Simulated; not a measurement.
# SiO₂: zone-centre modes as displacements

SiO₂ (space group I4̄2d, No. 122), a = 4.929 Å and c = 7.271 Å. Drawn are three of the zone-centre modes. The arrows give direction and relative size of each atom's displacement. Modes computed with LDA by linear response (a plane-wave cutoff of 1143 eV and 8 × 8 × 8 k-points), at the computed lattice constants.

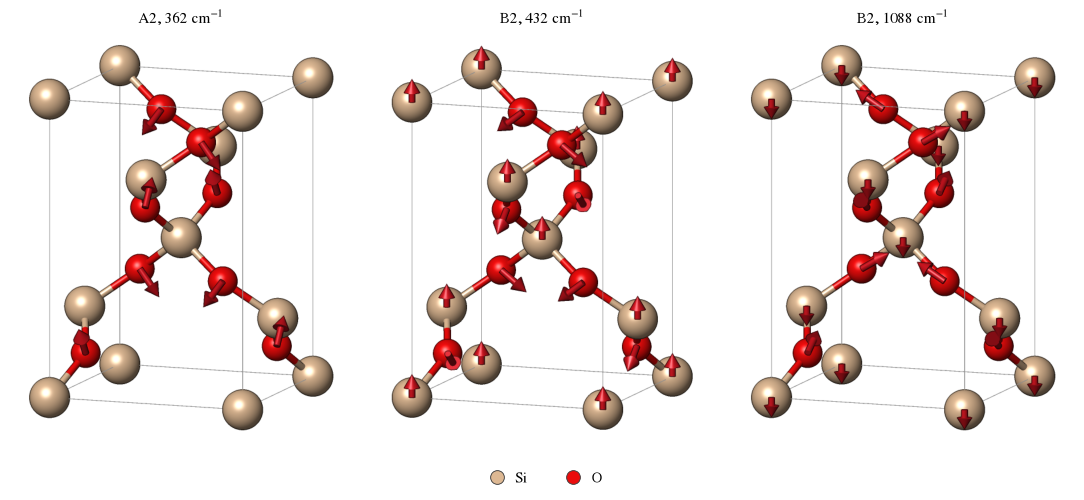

The A2 mode at 362 cm⁻¹: the Si atoms stay at rest and the O atoms move. It absorbs no infrared light. The B2 mode at 432 cm⁻¹: O has 70 % of the kinetic energy. The B2 mode at 1088 cm⁻¹: O has 77 % of the kinetic energy. The electric field that a polar vibration sets up near the zone centre splits off a longitudinal mode at a higher frequency, which isn't drawn here.

SiO₂ normally takes another structure (P3₁21).

The run (DFPT phonons, LDA, SiO2, 6 atoms, k-mesh 8×8×8, cutoff 1142.9 eV) took 25 min on 4 threads of Arm Neoverse N1, shared host.
